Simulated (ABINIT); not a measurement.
# SnS2 (Berndtite-2T): one start, several treatments of the self-energy

How much does the gap of SnS2 (Berndtite-2T) depend on the approximation to the self-energy?

Calculated with ABINIT 10.8.3; PBE and many-body steps on it, plane waves.

The database entry behind the starting cell differs from later determinations by our own check (c about 0.5 % short), so it need not match the best structure at ambient conditions.

### 1. Set-up

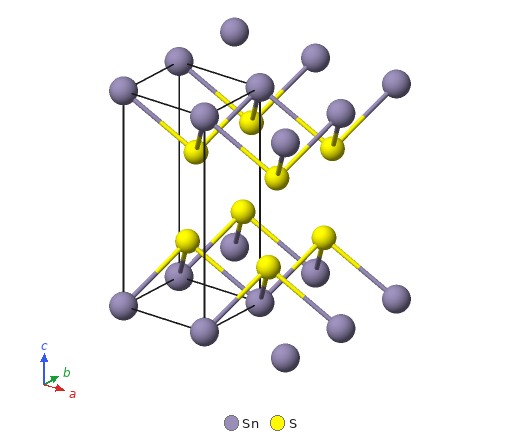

Start, viewed slightly off an axis; tin purple, sulfur yellow. 2×2×1 cells are drawn. Bonds to atoms that aren't drawn are left out. Some periodic images of atoms are drawn too.

Structure file:

```cif
data_structure
_symmetry_space_group_name_H-M 'P-3m1'
_symmetry_Int_Tables_number 164
_cell_length_a 3.6390
_cell_length_b 3.6390
_cell_length_c 5.8680
_cell_angle_alpha 90.000
_cell_angle_beta 90.000
_cell_angle_gamma 120.000
_cell_volume 67.30
loop_
_atom_site_label
_atom_site_type_symbol
_atom_site_symmetry_multiplicity
_atom_site_Wyckoff_symbol
_atom_site_fract_x
_atom_site_fract_y
_atom_site_fract_z
_atom_site_occupancy
Sn1 Sn 1 a 0.00000 0.00000 0.00000 1
S1 S 2 d 0.33333 0.66667 0.25000 1
```

The cell and positions come from the Crystallography Open Database and are kept as given unless a step says otherwise.

### 2. Empty states on the mesh, 3×3×4 mesh, 221 bands

This step: ABINIT 10.8.3; DFT, PBE, plane waves, norm-conserving pseudopotentials.

The sums over transitions need many empty states on a uniform mesh; this step solves for them.

The input, run.abi:

```
acell 3*1.0 Angstrom
rprim 
  3.639000000016 -0.000000000004 0.000000000000
  -1.819500000005 3.151466444388 0.000000000000
  0.000000000000 0.000000000000 5.868000000000
ntypat 2
znucl 50 16
natom 3
typat 1 2 2
xred 
  0.000000000000 0.000000000000 0.000000000000
  0.333333333333 0.666666666667 0.250000000000
  0.666666666667 0.333333333333 0.750000000000
pp_dirpath "pseudos"
pseudos "Sn.upf, S.upf"
ecut 32
ngkpt 3 3 4
nshiftk 1
shiftk 0 0 0
kptopt 1
chksymbreak 0
irdden 1
istwfk *1
nband 221
prtvol 0
optdriver 6
gwr_task "HDIAGO"
paral_kgb 0
occopt 1
indata_prefix "in"
outdata_prefix "out"
tmpdata_prefix "tmp"
```

Run with:

```bash
$ OMP_NUM_THREADS=1 mpirun -n 8 abinit run.abi > log
```

The program printed:

```text
.Version 10.8.3 of ABINIT. v10.8.2 released Aug 2026.

 Symmetries : space group P-3 m 1 (#164); Bravais hP (primitive hexag.)
[... echo of the input left out ...]
== DATASET  1 ==================================================================
-   mpi_nproc: 8, omp_nthreads: 1 (-1 if OMP is not activated)

--- !DatasetInfo
iteration_state: {dtset: 1, }
dimensions: {natom: 3, nkpt: 10, mband: 221, nsppol: 1, nspinor: 1, nspden: 1, mpw: 3959, }
cutoff_energies: {ecut:  32.0, pawecutdg:  -1.0, }
[...]
Indirect band gap semiconductor
 Fundamental gap:     1.719 (eV)
   VBM:     3.772 (eV) at k: [ 0.0000E+00,  0.0000E+00,  0.0000E+00]
   CBM:     5.492 (eV) at k: [-3.3333E-01,  0.0000E+00,  2.5000E-01]
 Direct gap:         1.952 (eV) at k: [ 0.0000E+00,  0.0000E+00,  0.0000E+00]

== END DATASET(S) ==============================================================
================================================================================

 -outvars: echo values of variables after computation  --------
           etotal      0.0000000000E+00
            nband         221
             nkpt          10
          spgroup         164
 [... the other variables as echoed above ...]

 Calculation completed.
```

It took 55 s on 8 MPI ranks of Intel Xeon 6975P-C (Granite Rapids), shared host; peak memory 7.2 GiB.

This step gave:

- gap: 1.719 eV
- k of the valence top: 0, 0, 0
- k of the conduction bottom: -0.3333, 0, 0.25
- least direct gap: 1.952 eV
- k points computed: 10
- lowest point of the top converged band, above the valence top: 108.6250 eV

On this mesh the gap is 1.719 eV.

The density comes from a self-consistent run that is not shown.

### 3. Screening, 3×3×4 mesh, 213 bands, screening to 190.5 eV

The RPA dielectric matrix is built and inverted for each q.

This step: RPA screening on PBE, plane waves, norm-conserving pseudopotentials.

Edit run.abi of step 2 so:

```diff
@@ -21,10 +21,11 @@
 chksymbreak 0
-irdden 1
 istwfk *1
-nband 221
-prtvol 0
-optdriver 6
-gwr_task "HDIAGO"
-paral_kgb 0
 occopt 1
+irdwfk 1
+optdriver 3
+nband 213
+ecuteps 7
+inclvkb 2
+awtr 1
+symchi 1
 indata_prefix "in"
```

The program printed:

```text
.Version 10.8.3 of ABINIT. v10.8.2 released Aug 2026.

 Symmetries : space group P-3 m 1 (#164); Bravais hP (primitive hexag.)
[... echo of the input left out ...]
== DATASET  1 ==================================================================
-   mpi_nproc: 8, omp_nthreads: 1 (-1 if OMP is not activated)

--- !DatasetInfo
iteration_state: {dtset: 1, }
dimensions: {natom: 3, nkpt: 10, mband: 213, nsppol: 1, nspinor: 1, nspden: 1, mpw: 3959, }
cutoff_energies: {ecut:  32.0, pawecutdg:  -1.0, }
electrons: {nelect:   2.60000000E+01, charge:   0.00000000E+00, occopt:   1.00000000E+00, tsmear:   1.00000000E-02, }

 SCREENING: Calculation of the susceptibility and dielectric matrices

 Based on a program developped by R.W. Godby, V. Olevano, G. Onida, and L. Reining.
 Incorporated in ABINIT by V. Olevano, G.-M. Rignanese, and M. Torrent.
.Using double precision arithmetic ; gwpc =  8

[... cell and pseudopotentials left out ...]
--------------------------------------------------------------------------------

 ==== K-mesh for the wavefunctions ====
 Number of points in the irreducible wedge :    10
[... list of points left out ...]
 Together with 12 symmetry operations and time-reversal symmetry
 yields    36 points in the full Brillouin Zone.

 ==== Q-mesh for the screening function ====
 Number of points in the irreducible wedge :    10
[... list of points left out ...]
 Together with 12 symmetry operations and time-reversal symmetry
 yields    36 points in the full Brillouin Zone.

 setmesh: FFT mesh size selected  =    24x   24x   45
          total number of points  =        25920

 vcoul_init : cutoff-mode = AUXILIARY_FUNCTION
 q-points for optical limit:   1
     1)      0.000010    0.000020    0.000030

- screening: taking advantage of time-reversal symmetry
- Maximum band index for partially occupied states nbvw = 13
- Remaining bands to be divided among processors   nbcw = 200
- Number of bands treated by each node ~25

 Number of electrons calculated from density =   26.0000; Expected =   26.0000
 average of density, n =  0.057252
 r_s =    1.6096
 omega_plasma =   23.0808 [eV]

 calculating chi0 at frequencies [eV] :
  1    0.000000E+00    0.000000E+00
  2    0.000000E+00    2.308084E+01

--------------------------------------------------------------------------------
  q-point number  1        q = ( 0.000000, 0.000000, 0.000000) [r.l.u.]
--------------------------------------------------------------------------------
[... chi0 elements left out ...]
 For q-point:  0.000010 0.000020 0.000030
  dielectric constant =  10.8647
  dielectric constant without local fields =  12.6455

  Average fulfillment of the sum rule on Im[epsilon] for q-point    1 :    101.92  [%]
[... wings left out ...]
  q-point number  2        q = ( 0.333333, 0.000000, 0.000000) [r.l.u.]
--------------------------------------------------------------------------------
[... chi0 elements left out ...]
  Average fulfillment of the sum rule on Im[epsilon] for q-point    2 :    109.10  [%]

 [... 8 further q-points ...]
```

Elapsed: 41 s, on 8 MPI ranks; peak memory 2.1 GiB.

This step gave:

| Item | Value |
| --- | --- |
| ε∞ with local fields, on this mesh, along the program's q direction | 10.86 |
| the same without local fields | 12.65 |
| plasma frequency | 23.08 eV |
| plane waves in the screening matrix | 391 |

Local fields lower ε∞ by 14 %. On a Γ-centred mesh this coarse the value itself is usually too large, while a short band sum pulls it down.

### 4. G0W0, Godby-Needs plasmon pole

The self-energy is evaluated for the states that the input lists, and the levels follow from it, in one-shot runs by the linearised quasiparticle equation.

This step: G0W0 on PBE, plane waves, norm-conserving pseudopotentials.

Edit run.abi of step 3 so:

```diff
@@ -24,8 +24,17 @@
 irdwfk 1
-optdriver 3
+optdriver 4
 nband 213
+gwcalctyp 0
+ecutsigx 32
+symsigma 1
+nkptgw 2
+kptgw 
+  0.0000000000 0.0000000000 0.0000000000
+  -0.3333333333 0.0000000000 0.2500000000
+bdgw 
+  11 15
+  12 15
 ecuteps 7
-inclvkb 2
-awtr 1
-symchi 1
+irdscr 1
+ppmodel 1
 indata_prefix "in"
```

The program printed:

```text
.Version 10.8.3 of ABINIT. v10.8.2 released Aug 2026.

 Symmetries : space group P-3 m 1 (#164); Bravais hP (primitive hexag.)
[... echo of the input left out ...]
== DATASET  1 ==================================================================
-   mpi_nproc: 8, omp_nthreads: 1 (-1 if OMP is not activated)

--- !DatasetInfo
iteration_state: {dtset: 1, }
dimensions: {natom: 3, nkpt: 10, mband: 213, nsppol: 1, nspinor: 1, nspden: 1, mpw: 3959, }
cutoff_energies: {ecut:  32.0, pawecutdg:  -1.0, }
electrons: {nelect:   2.60000000E+01, charge:   0.00000000E+00, occopt:   1.00000000E+00, tsmear:   1.00000000E-02, }

 SIGMA: Calculation of the GW corrections

 Based on a program developped by R.W. Godby, V. Olevano, G. Onida, and L. Reining.
 Incorporated in ABINIT by V. Olevano, G.-M. Rignanese, and M. Torrent.
.Using double precision arithmetic ; gwpc =  8

[... cell and pseudopotentials left out ...]
--------------------------------------------------------------------------------

 ==== K-mesh for the wavefunctions ====
 Number of points in the irreducible wedge :    10
[... list of points left out ...]
 Together with 12 symmetry operations and time-reversal symmetry
 yields    36 points in the full Brillouin Zone.

 ==== Q-mesh for screening function ====
 Number of points in the irreducible wedge :    10
[... list of points left out ...]
 Together with 12 symmetry operations and time-reversal symmetry
 yields    36 points in the full Brillouin Zone.

 vcoul_init : cutoff-mode = AUXILIARY_FUNCTION
 q-points for optical limit:   1
     1)      0.000010    0.000020    0.000030
 setmesh: FFT mesh size selected  =    32x   32x   60
          total number of points  =        61440

 Number of electrons calculated from density =   26.0000; Expected =   26.0000
 average of density, n =  0.057252
 r_s =    1.6096
 omega_plasma =   23.0808 [eV]

 === KS Band Gaps ===
  >>>> For spin  1
   Minimum direct gap =   1.9522 [eV], located at k-point      :   0.0000  0.0000  0.0000
   Fundamental gap    =   1.7195 [eV], Top of valence bands at :   0.0000  0.0000  0.0000
                                       Bottom of conduction at :  -0.3333  0.0000  0.2500
 SIGMA fundamental parameters:
 PLASMON POLE MODEL  1
 number of plane-waves for SigmaX                 3959
 number of plane-waves for SigmaC and W            391
 number of plane-waves for wavefunctions          3959
 number of bands                                   213
 number of independent spin polarizations            1
 number of spinorial components                      1
 number of k-points in IBZ                          10
 number of q-points in IBZ                          10
 number of symmetry operations                      12
 number of k-points in BZ                           36
 number of q-points in BZ                           36
 number of frequencies for dSigma/dE                 9
 frequency step for dSigma/dE [eV]                0.25
 number of omega for Sigma on real axis              0
 max omega for Sigma on real axis  [eV]           0.00
 zcut for avoiding poles [eV]                     0.10

 EPSILON^-1 parameters (SCR file):
 dimension of the eps^-1 matrix on file            391
 dimension of the eps^-1 matrix used               391
 number of plane-waves for wavefunctions          3959
 number of bands                                   213
 number of q-points in IBZ                          10
 number of frequencies                               2
 number of real frequencies                          1
 number of imag frequencies                          1

 matrix elements of self-energy operator (all in [eV])

 Perturbative Calculation

--- !SelfEnergy_ee
iteration_state: {dtset: 1, }
kpoint     : [   0.000,    0.000,    0.000, ]
spin       : 1
KS_gap     :    1.952
QP_gap     :    2.803
Delta_QP_KS:    0.851
data: !SigmaeeData |
     Band     E0 <VxcDFT>   SigX SigC(E0)      Z dSigC/dE  Sig(E)    E-E0       E
       11   3.379 -13.526 -15.810   1.731   0.772  -0.295 -13.953  -0.427   2.952
       12   3.379 -13.526 -15.810   1.731   0.772  -0.295 -13.953  -0.427   2.952
       13   3.772 -13.461 -15.650   1.439   0.778  -0.286 -14.045  -0.584   3.188
       14   5.724 -12.663  -8.908  -3.421   0.799  -0.251 -12.396   0.267   5.991
       15   7.427 -10.581  -6.348  -3.995   0.808  -0.237 -10.389   0.192   7.619

--- !SelfEnergy_ee
iteration_state: {dtset: 1, }
kpoint     : [  -0.333,    0.000,    0.250, ]
spin       : 1
KS_gap     :    2.143
QP_gap     :    2.900
Delta_QP_KS:    0.757
data: !SigmaeeData |
     Band     E0 <VxcDFT>   SigX SigC(E0)      Z dSigC/dE  Sig(E)    E-E0       E
       12   2.933 -12.888 -15.489   1.796   0.777  -0.288 -13.513  -0.625   2.308
       13   3.349 -13.386 -15.685   1.688   0.773  -0.293 -13.859  -0.472   2.876
       14   5.492 -12.269  -8.680  -3.232   0.799  -0.252 -11.985   0.285   5.776
       15   8.679 -10.888  -6.464  -4.116   0.804  -0.244 -10.641   0.248   8.927

== END DATASET(S) ==============================================================
================================================================================

 -outvars: echo values of variables after computation  --------
           etotal      0.0000000000E+00
            nband         213
             nkpt          10
          spgroup         164
 [... the other variables as echoed above ...]

 Calculation completed.
```

It took 21 s on 8 MPI ranks; peak memory 2.4 GiB; 2.8 min of CPU time.

Numbers from this step:

| Item | Value |
| --- | --- |
| G0W0 gap on the points computed | 2.588 eV |
| starting gap on the mesh | 1.719 eV |
| k of the valence top | 0, 0, 0 |
| k of the conduction bottom | -0.3333, 0, 0.25 |
| Z at the valence top | 0.778 |
| Z at the conduction bottom | 0.799 |
| least direct G0W0 gap on the computed points | 2.803 eV |

The gap on the mesh goes from 1.72 eV to 2.59 eV, a correction of +0.87 eV.

### 5. G0W0, Hybertsen-Louie plasmon pole

Edit run.abi of step 4 so:

```diff
@@ -38,3 +38,3 @@
 irdscr 1
-ppmodel 1
+ppmodel 2
 indata_prefix "in"
```

The program printed:

```text
.Version 10.8.3 of ABINIT. v10.8.2 released Aug 2026.

 Symmetries : space group P-3 m 1 (#164); Bravais hP (primitive hexag.)
[... echo of the input left out ...]
== DATASET  1 ==================================================================
-   mpi_nproc: 8, omp_nthreads: 1 (-1 if OMP is not activated)

--- !DatasetInfo
iteration_state: {dtset: 1, }
dimensions: {natom: 3, nkpt: 10, mband: 213, nsppol: 1, nspinor: 1, nspden: 1, mpw: 3959, }
cutoff_energies: {ecut:  32.0, pawecutdg:  -1.0, }
electrons: {nelect:   2.60000000E+01, charge:   0.00000000E+00, occopt:   1.00000000E+00, tsmear:   1.00000000E-02, }

 SIGMA: Calculation of the GW corrections

 Based on a program developped by R.W. Godby, V. Olevano, G. Onida, and L. Reining.
 Incorporated in ABINIT by V. Olevano, G.-M. Rignanese, and M. Torrent.
.Using double precision arithmetic ; gwpc =  8

[... cell and pseudopotentials left out ...]
--------------------------------------------------------------------------------

 ==== K-mesh for the wavefunctions ====
 Number of points in the irreducible wedge :    10
[... list of points left out ...]
 Together with 12 symmetry operations and time-reversal symmetry
 yields    36 points in the full Brillouin Zone.

 ==== Q-mesh for screening function ====
 Number of points in the irreducible wedge :    10
[... list of points left out ...]
 Together with 12 symmetry operations and time-reversal symmetry
 yields    36 points in the full Brillouin Zone.

 vcoul_init : cutoff-mode = AUXILIARY_FUNCTION
 q-points for optical limit:   1
     1)      0.000010    0.000020    0.000030
 setmesh: FFT mesh size selected  =    32x   32x   60
          total number of points  =        61440

 Number of electrons calculated from density =   26.0000; Expected =   26.0000
[...]
number of omega for Sigma on real axis              0
 max omega for Sigma on real axis  [eV]           0.00
 zcut for avoiding poles [eV]                     0.10

 EPSILON^-1 parameters (SCR file):
 dimension of the eps^-1 matrix on file            391
 dimension of the eps^-1 matrix used               391
 number of plane-waves for wavefunctions          3959
 number of bands                                   213
 number of q-points in IBZ                          10
 number of frequencies                               2
 number of real frequencies                          1
 number of imag frequencies                          1

 matrix elements of self-energy operator (all in [eV])

 Perturbative Calculation

--- !SelfEnergy_ee
iteration_state: {dtset: 1, }
kpoint     : [   0.000,    0.000,    0.000, ]
spin       : 1
KS_gap     :    1.952
QP_gap     :    2.786
Delta_QP_KS:    0.834
data: !SigmaeeData |
     Band     E0 <VxcDFT>   SigX SigC(E0)      Z dSigC/dE  Sig(E)    E-E0       E
       11   3.379 -13.526 -15.810   1.407   0.828  -0.207 -14.253  -0.727   2.652
       12   3.379 -13.526 -15.810   1.407   0.828  -0.207 -14.253  -0.727   2.652
       13   3.772 -13.461 -15.650   1.072   0.828  -0.207 -14.386  -0.925   2.847
[...]
--- !SelfEnergy_ee
iteration_state: {dtset: 1, }
kpoint     : [  -0.333,    0.000,    0.250, ]
spin       : 1
KS_gap     :    2.143
QP_gap     :    2.799
Delta_QP_KS:    0.656
data: !SigmaeeData |
     Band     E0 <VxcDFT>   SigX SigC(E0)      Z dSigC/dE  Sig(E)    E-E0       E
[...]
14   5.492 -12.269  -8.680  -3.720   0.838  -0.194 -12.380  -0.110   5.381
       15   8.679 -10.888  -6.464  -4.373   0.842  -0.188 -10.845   0.043   8.722

== END DATASET(S) ==============================================================
================================================================================

 -outvars: echo values of variables after computation  --------
           etotal      0.0000000000E+00
            nband         213
             nkpt          10
          spgroup         164
 [... the other variables as echoed above ...]

 Calculation completed.
```

Run time: 22 s. Hardware: 8 MPI ranks; peak memory 2.2 GiB.

Numbers from this step:

```yaml
g0w0_gap_on_the_points_computed: 2.534 eV
starting_gap_on_the_mesh: 1.719 eV
k_of_the_valence_top: 0, 0, 0
k_of_the_conduction_bottom: -0.3333, 0, 0.25
z_at_the_valence_top: 0.828
z_at_the_conduction_bottom: 0.838
least_direct_g0w0_gap_on_the_computed_points: 2.786 eV
```

Against G0W0 in ABINIT (3×3×4 mesh, 213 bands, screening to 190.5 eV, Godby-Needs plasmon pole), the gap moves by −0.054 eV.

### 6. G0W0, von der Linden-Horsch plasmon pole

Edit run.abi of step 5 so:

```diff
@@ -38,3 +38,3 @@
 irdscr 1
-ppmodel 2
+ppmodel 3
 indata_prefix "in"
```

The program printed:

```text
.Version 10.8.3 of ABINIT. v10.8.2 released Aug 2026.

 Symmetries : space group P-3 m 1 (#164); Bravais hP (primitive hexag.)
[... echo of the input left out ...]
== DATASET  1 ==================================================================
-   mpi_nproc: 8, omp_nthreads: 1 (-1 if OMP is not activated)

--- !DatasetInfo
iteration_state: {dtset: 1, }
dimensions: {natom: 3, nkpt: 10, mband: 213, nsppol: 1, nspinor: 1, nspden: 1, mpw: 3959, }
cutoff_energies: {ecut:  32.0, pawecutdg:  -1.0, }
[...]
Band     E0 <VxcDFT>   SigX SigC(E0)      Z dSigC/dE  Sig(E)    E-E0       E
[...]
14   5.492 -12.269  -8.680  -3.671   0.841  -0.190 -12.338  -0.069   5.423
       15   8.679 -10.888  -6.464  -4.516   0.848  -0.179 -10.967  -0.078   8.601

== END DATASET(S) ==============================================================
================================================================================

 -outvars: echo values of variables after computation  --------
           etotal      0.0000000000E+00
            nband         213
             nkpt          10
          spgroup         164
 [... the other variables as echoed above ...]

 Calculation completed.
```

Elapsed: 13 s, on 8 MPI ranks; peak memory 2 GiB.

Numbers from this step:

```yaml
g0w0_gap_on_the_points_computed: 2.658 eV
starting_gap_on_the_mesh: 1.719 eV
k_of_the_valence_top: 0, 0, 0
k_of_the_conduction_bottom: -0.3333, 0, 0.25
least_direct_g0w0_gap_on_the_computed_points: 2.866 eV
```

Against G0W0 in ABINIT (3×3×4 mesh, 213 bands, screening to 190.5 eV, Godby-Needs plasmon pole), the gap moves by +0.070 eV.

[end of part 1 of 2]

[Paths, hosts, dates, memory and timing lines, banners, echoed tables and standing remarks are left out of the program output.]

[Logs are printed without paths, hosts, clocks, repeated set-up lines and the standing remarks that a program may print on its own settings, such as how far it seeks lower states.]

[Runs of the session that timed out or met a known fault of the program may be left out.]

[Hosts, paths, dates, database ids (printed as entryN), source tags and the programs' standing remarks are cut or masked in the printed files.]

[G0W0 gaps are taken among the corrected bands and points alone; a level outside them can change the order at an edge.]

[Where the unnamed code stands beside ABINIT at settings called matched, ABINIT's density can come from a denser mesh and the files from another edition; pairs whose starting gaps differed by over 0.03 eV were left out, so agreement reads better than it is.]
